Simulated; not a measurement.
# Charge state 0 of V_O in CaO (Fm-3m), part 2 of 2

One charge state (0) of a vacancy in CaO (Fm-3m), run in a cell of 64 host atoms with 1 O taken out.

Plane-wave PAW DFT, r2SCAN; relaxation and single points of a defect supercell.

So far: The starting structure; Geometry, r2SCAN.

**3. Levels and charges at this geometry**

Level of this step: plane-wave PAW DFT, r2SCAN; single point of a neutral defect supercell on the structure relaxed with r2SCAN; PAW set soft_1.

The relaxed structure is kept and the sampling changed to a 2×2×2 shifted mesh. This run also reports how far each state near the gap is spread.

The sampling is now a 2×2×2 shifted mesh.

The input, q0.point/input.yaml:

```yaml
crystal:
  checkpoint: "../q0.relax.run"
  host: checkpoint
basis:
  ecutwfc: 500
  xc_grid: 2
hamiltonian:
  xc: r2scan
  pseudopotentials: { kind: paw, paw: { folder: soft_1 } }
kpoints:
  mp_grid: { grid: [2, 2, 2], shift: [0.5, 0.5, 0.5] }
scf:
  occupations: { method: fermi_dirac, width: 0.01 }
  max_iter: 100
output:
  forces: true
  eigenvalues: true
  charged_corrections:
    epsilon: 3.85
    static_epsilon: 16.67
    defect_position: [0.25, 0.5, 0.5]
  eigenstates: { localisation: true }
  populations: true
  band_densities: [{ bands: [v1, v1] }, { bands: [c1, c1] }]
  write_density: true
  write_potential: true
  volumetric_format: npy
  elf: true
checkpoint:
  read: "../q0.relax.run"
  write: "../q0.point.run"
  compress: false
  write_wavefunctions: false
  write_every: 100000
```

Launch:

```console
$ dft run input.yaml --threads 4 --pin off --max-ram 15073MiB --backend cpu --events-out ev --progress --plain --runs-dir out
```

Numbers of over 12 decimals in the logs are rounded to 6 here.

The program printed:

```text
[...]
crystal.checkpoint: the structure is that of <dir>, a `relax` run, at its step 5: its result, under r2scan at a charge of 0 e; 63 atoms read, 0 with a starting moment; crystal.structure_sha256 for this input is
[...]
Crystal: 63 atoms, lattice volume = 882.186 Å³
Basis set: ecut = 500 eV, 22335 PW (Γ), exchange–correlation on 144×144×144 points (8 copies of the dense FFT grid, shifted against one another)
Bands: 316, of which v1, the nominal top of the filled ones, is band 253 counted from 1 (252 counted from 0)
Symmetry: 1 space group operations
[...]
k-points: 4 of 8 (time reversal used)
[...]
Stability of the state it starts from, as read at its close in the unpolarized treatment: not read negative (Ritz values of 1 − χ₀K, real part plus size of imaginary part, from 1.0 to 1.5, by its mixing steps under no symmetry)
[...]
SCF iter   5: F=-76037.725710 eV  HF=-76037.725710 eV  |F-HF|=5.06e-9  |Δ(HF+E_count)|=   7.97e-8  Δρ=1.08e-6  dr2=5.97e-9  dr2_τ=6.98e-10  ethr=1.98e-11  ⟨swp⟩=23.5  Hψ=10441  notcnv=0
SCF 1 converged in 5 iterations: F = -76037.725710 eV  dr2 = 5.97e-9
[...]
SCF converged after 5 iterations
Free energy (F): -76037.725710 eV
[...]
Internal energy: -76037.725710 eV  (E = F + TS)
E sigma→0 (E₀):  -76037.725710 eV
Fermi energy:    11.302987 eV
[...]
--- Forces (eV/Å), atoms counted from 1 ---
  atom   1  Ca     0.00154737     0.00181004    -0.00012833
  atom   2  Ca     0.00246162     0.00366234     0.00340395
  [... 9 atoms left out ...]
  atom  12  Ca     0.00948619     0.00113136     0.00853449
  [... 6 atoms left out ...]
  atom  19  Ca     0.00596797     0.01181288     0.00100299
  [... 4 atoms left out ...]
  atom  24  O      0.00015758     0.00506431    -0.00311067
  atom  25  Ca    -0.00002954     0.00888063     0.00806362
  [... 1 atom left out ...]
  atom  27  Ca    -0.00658691    -0.00485360     0.00145360
  atom  28  Ca    -0.00802990     0.00104481    -0.00706419
  [... 1 atom left out ...]
  atom  30  O     -0.00327685     0.00545492     0.00062121
  atom  31  O     -0.00207682     0.00382992     0.00170226
  [... 24 atoms left out ...]
  atom  56  Ca     0.00086594    -0.00527952    -0.00337392
  [... 4 atoms left out ...]
  atom  61  O      0.00249987     0.00523482    -0.00241712
  [... 2 atoms left out ...]
  max |Σ_I F_I| component: 1.31e-1 eV/Å
--- Band table (eV) ---
[...]
[... further k-points left out ...]
--- Löwdin populations: 63 sites ---
  site symbol       q [e]
     0     Ca      8.3388
     1     Ca      8.3394
  [... 9 atoms left out ...]
    11     Ca      8.4818
  [... 6 atoms left out ...]
    18     Ca      8.4818
  [... 4 atoms left out ...]
    23      O      7.3752
    24     Ca      8.4819
  [... 1 atom left out ...]
    26     Ca      8.4819
    27     Ca      8.4818
  [... 1 atom left out ...]
    29      O      7.3752
    30      O      7.3753
  [... 24 atoms left out ...]
    55     Ca      8.4819
  [... 4 atoms left out ...]
    60      O      7.3753
  [... 2 atoms left out ...]
  spilling = 0.019361 (of n_electrons = 506.000000)
--- Band densities, each state counted as filled ---
  window                                       electrons  max residual (eV)  cut levels
  bands: [v1, v1]                               2.000000             2.7e-9           0
  bands: [c1, c1]                               2.000000             2.2e-4           0
```

It took 2.4 min on 4 threads of Arm Neoverse V2, shared host; peak memory 6 GiB.

The column dr2 measures how far the density is from self-consistency, as an energy; F and HF (Harris–Foulkes) agree once it is small.

Under r2SCAN at a 2×2×2 shifted mesh the largest force component on this structure is 0.01 eV/Å.

States next to the filling edge at the first k-point, on the run's own zero (eigenstates.tsv). The participation number counts the atoms that a state is spread over, of 63; bands count from 0.

| spin | band | energy (eV) | occupation | participation | largest share on | share |
| --- | --- | --- | --- | --- | --- | --- |
| both | 247 | 6.948 | 2.00 | 26.8 | O6 | 0.07 |
| both | 248 | 6.948 | 2.00 | 26.8 | O5 | 0.07 |
| both | 249 | 6.963 | 2.00 | 30.9 | O37 | 0.04 |
| both | 250 | 7.109 | 2.00 | 32.5 | O36 | 0.04 |
| both | 251 | 7.109 | 2.00 | 32.5 | O37 | 0.04 |
| both | 252 | 10.595 | 2.00 | 8.3 | Ca12 | 0.14 |
| both | 253 | 12.011 | 0.00 | 53.5 | Ca12 | 0.03 |
| both | 254 | 12.047 | 0.00 | 54.8 | Ca19 | 0.02 |
| both | 255 | 12.048 | 0.00 | 54.8 | Ca12 | 0.02 |
| both | 256 | 12.537 | 0.00 | 51.9 | Ca19 | 0.03 |
| both | 257 | 12.556 | 0.00 | 52.3 | Ca9 | 0.03 |

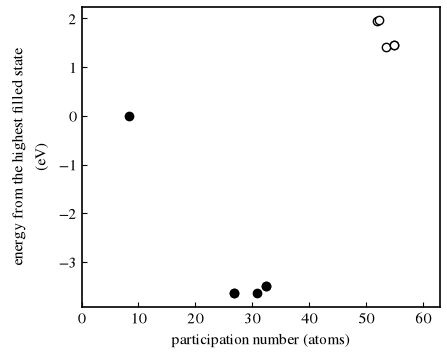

States next to the filling edge at the first k-point: energy against spread. Filled marks are occupied, open marks empty.

Under r2SCAN at the first k-point of a 2×2×2 shifted mesh, the highest filled state is spread over 8 of 63 atoms, and the lowest empty one, 1.42 eV above it, is spread over 54 of 63 atoms.

Valence electrons by atom (Löwdin), nearest atoms first, with the excess over far atoms of the same element, which can also hold differences between inequivalent host sites (the log counts sites from 0):

| atom | distance from the centre (Å) | electrons | excess |
| --- | --- | --- | --- |
| Ca28 | 2.45 | 8.482 | 0.144 |
| Ca27 | 2.45 | 8.482 | 0.144 |
| Ca56 | 2.45 | 8.482 | 0.144 |
| Ca25 | 2.45 | 8.482 | 0.144 |
| Ca19 | 2.45 | 8.482 | 0.144 |
| Ca12 | 2.45 | 8.482 | 0.144 |
| O31 | 3.40 | 7.375 | 0.007 |
| O61 | 3.40 | 7.375 | 0.007 |

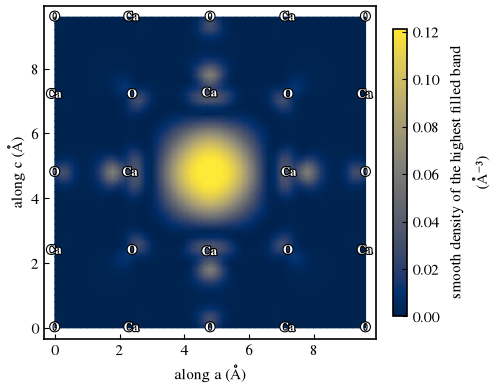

Smooth density of the highest filled band in the ac plane at fractional y = 0.500, through the centre, with atoms of Ca and O within 0.45 Å of it.

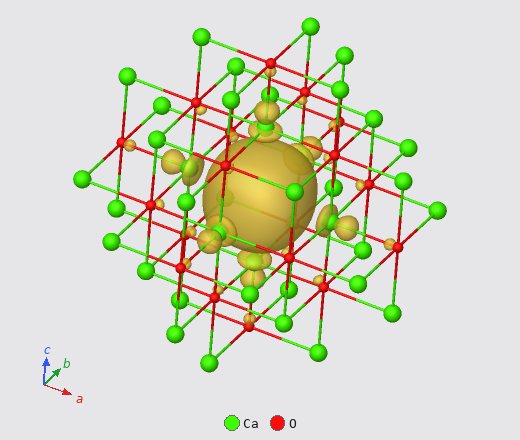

Surface of smooth density of the highest filled band = 0.023 Å⁻³, which holds about 70 % of the integral of its size. Atoms within 5.5 Å of the centre are drawn.

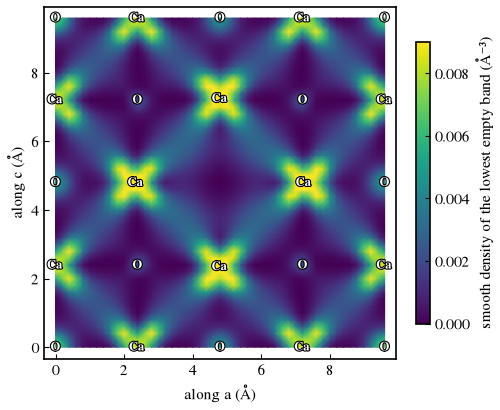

Smooth density of the lowest empty band in the ac plane at fractional y = 0.500, through the centre, with atoms of Ca and O within 0.45 Å of it.

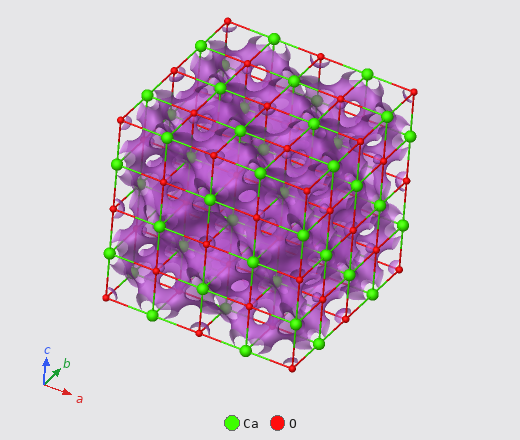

Surface of smooth density of the lowest empty band = 0.0022 Å⁻³, which holds about 70 % of the integral of its size.

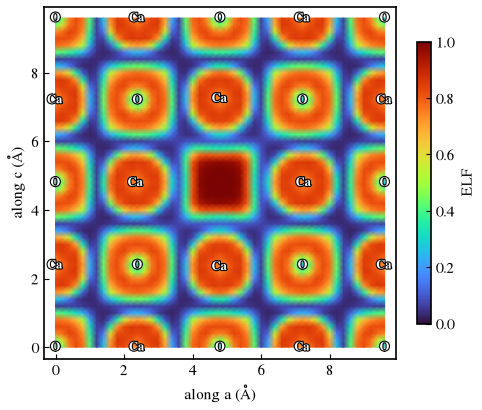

ELF in the ac plane at fractional y = 0.500, through the centre, with atoms of Ca and O within 0.45 Å of it. It is the smooth field of the valence electrons, not physical close to the nuclei.

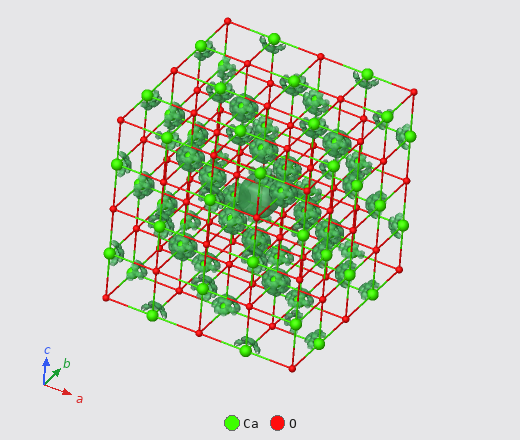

Surface of ELF = 0.85.

**4. Results**

| Property | Result |
| --- | --- |
| charge | 0 |
| total moment | none, the run has no spin polarisation |
| energy gained in the first finished relaxation of this state as set up | 0.72 eV, from the randomly displaced start |
| largest displacement from the ideal sites | 0.05 Å |
| atoms nearest to the centre | Ca 2.45, Ca 2.45, Ca 2.45, Ca 2.45, Ca 2.45, Ca 2.45 Å |
| highest filled state at the first k-point | spread over 8 of 63 atoms |
| lowest empty state at the first k-point | 1.42 eV above it, spread over 54 of 63 atoms |

In words: At charge 0 the cell relaxes by 0.72 eV from its start (a figure that depends in part on that start) in its first finished relaxation; after the last one (r2SCAN) atoms stand up to 0.05 Å from the ideal sites; at the first k-point the highest filled state is spread over 8 of 63 atoms and the lowest empty one lies 1.42 eV above it. place-levels (r2SCAN) holds charge 0 at 0 μB, and puts (+1/0) at 3.27 eV and (0/−1) at 4.21 eV (with band filling) above the valence top, with a gap of 4.20 eV. The energy fell by 0.723 eV from the randomly displaced start; against the sites as typed, Ca12 ends farthest off, by 0.05 Å, once the mean shift is taken out. What this leaves open: r2SCAN makes the gap too small and tends to spread out bound carriers.

[Logs are printed without paths, hosts, clocks, repeated set-up lines and the standing remarks that a program may print on its own settings, such as how far it seeks lower states.]

[Hosts, paths, dates, database ids (printed as entryN), source tags and the programs' standing remarks are cut or masked in the printed files.]

[A defect's name tells the site on which it was built; relaxed atoms can leave that site.]

[For some hosts the program warned that the k-mesh of the response run may be too coarse for force constants and the static dielectric constant; such warnings are not shown here.]
